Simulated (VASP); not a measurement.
# Si₃N₄: density of states

Si₃N₄, hexagonal, space group P6₃/m (No. 176), a = 7.578 Å and c = 2.893 Å. Computed with LDA in VASP (a plane-wave cutoff of 520 eV and 7 × 7 × 16 k-points). The cell was relaxed with LDA. Zero is the top of the valence band.

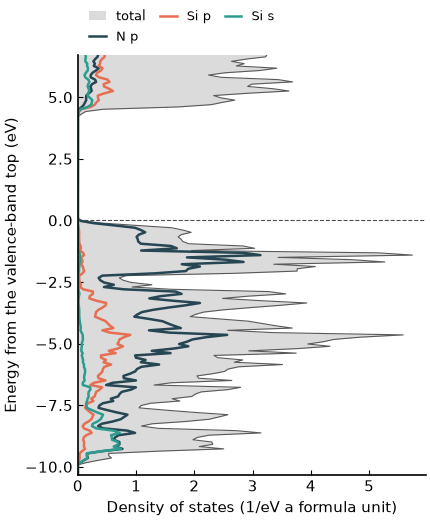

On the mesh of the run the filled and the empty states are 4.20 eV apart. The filled states reach without a break from zero down to about −9.8 eV and hold 24 electrons a formula unit; taken together they are mainly N p (about 45 %). The run's other 8 electrons a formula unit lie deeper. Gaps from LDA tend to fall short of measured ones. Shares are parts of the total, and like the curves by orbital they count only what lies inside spheres round the atoms. Si₃N₄ is reported in other crystal structures too.

Measured cost: 4.4 min on 2 MPI ranks of Intel Xeon 6975P-C (Granite Rapids), shared host (VASP, SCF and DOS, LDA, Si3N4, 14 atoms, k-mesh 7×7×16, cutoff 520 eV).
